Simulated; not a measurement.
## CH₄BMgSi (charge +1): single-point calculation

The run: single-point calculation of CH₄BMgSi, charge +1. Method and program: RKS PBE0-D4/def2-TZVPP.

The geometry is a minimum found at another level. The geometry comes from this level: PBE0-D4/def2-TZVP.

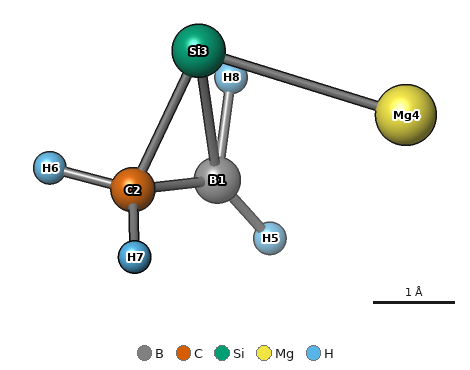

**Figure 1.** The structure as given in the input (ball-and-stick view, seen at a tilt; atoms are numbered from 1 in the order of the input). Sticks mark near contacts. Bond lengths as drawn: B–C 1.51 Å, B–H 1.19 to 1.32 Å, B–Si 2.15 Å, C–H 1.09 to 1.10 Å, C–Si 1.93 Å and Mg–Si 2.69 Å.

Input file
```yaml
crystal:
  periodic: [false, false, false]
  atoms:
    - {symbol: B, position_ang: [0.258929, 0.373937, -0.578190]}
    - {symbol: C, position_ang: [0.542207, 0.139348, 0.891423]}
    - {symbol: Si, position_ang: [-0.436996, -1.430484, 0.356133]}
    - {symbol: Mg, position_ang: [-2.433761, -0.173131, -0.926131]}
    - {symbol: H, position_ang: [0.145432, 1.293069, -1.325588]}
    - {symbol: H, position_ang: [1.527544, -0.268229, 1.141850]}
    - {symbol: H, position_ang: [0.206090, 0.850844, 1.638534]}
    - {symbol: H, position_ang: [0.190555, -0.785354, -1.198041]}
basis:
  gaussian: {orbitals: def2-TZVPP}
total_charge: 1
hamiltonian: {xc: pbe0, dispersion: d4}
output: {orbitals: {seedname: orbitals}}
```

Hardware: 2 threads of Intel Xeon @ 2.50GHz, 31 GiB of memory available, shared host.

Command:
```bash
dft run in.yaml --threads 2 --pin off --events-out ev --progress --plain --max-ram 4352MiB
```

Output
```
Functional definition: PBE0
  name "PBE0"
  cite "Adamo & Barone, J. Chem. Phys. 110, 6158 (1999) doi:10.1063/1.478522"
  cite "Perdew, Burke & Ernzerhof, Phys. Rev. Lett. 77, 3865 (1996) doi:10.1103/PhysRevLett.77.3865"
  parent pbe
  parameter a = 0.25
  parameter kappa = 0.804
  parameter beta = 0.06672455060314922
  exchange = (1 - a)*pbe_x(kappa = kappa, mu = beta*pi^2/3) + a*exact_x
  correlation = pbe_c(beta = beta)
1164 factors; their error is unknown
mean field evaluation 1: about -15056.0797 eV, gradient 9.8e1 eV
mean field evaluation 2: about -14818.6948 eV, gradient 2.0e2 eV
mean field evaluation 4: about -15080.7149 eV, gradient 3.2e1 eV
mean field evaluation 8: about -15084.4286 eV, gradient 2.2e-1 eV
mean field evaluation 16: about -15084.4621 eV, gradient 1.4e-4 eV
mean field -15084.46214925 eV, -554.3437593693 hartree, gradient 5.5e-5 eV, S^2 0.000000; 0 other end points of the search recorded, 0 dependent functions left out
reference -15084.46218710 eV, -554.3437607604 hartree; 20, 20 occupied and 172, 172 virtual orbitals, 1164 factors
Total energy: -15084.62699640 eV, -554.3498173903 hartree
```

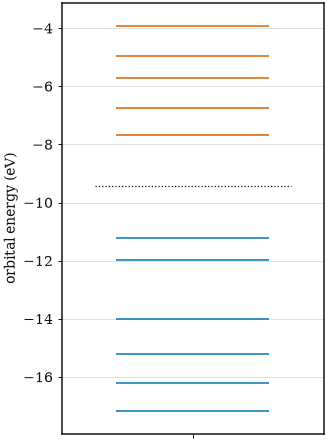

**Figure 2.** Orbital energies near the frontier; the dotted line parts filled from empty levels, and levels within 0.02 eV of each other stand side by side. Highest filled −11.21 eV, lowest empty −7.67 eV, 3.54 eV apart.

Summary

```csv
quantity,value
outcome,converged
total energy,−15084.6270 eV
mean-field energy,−15084.4622 eV
dispersion energy,−0.1648 eV
SCF solution under orbital rotations,stable
HOMO,−11.21 eV
LUMO,−7.67 eV
wall time,3.5 s (CPU time 6.7 s)
peak memory,0.4 GiB
```
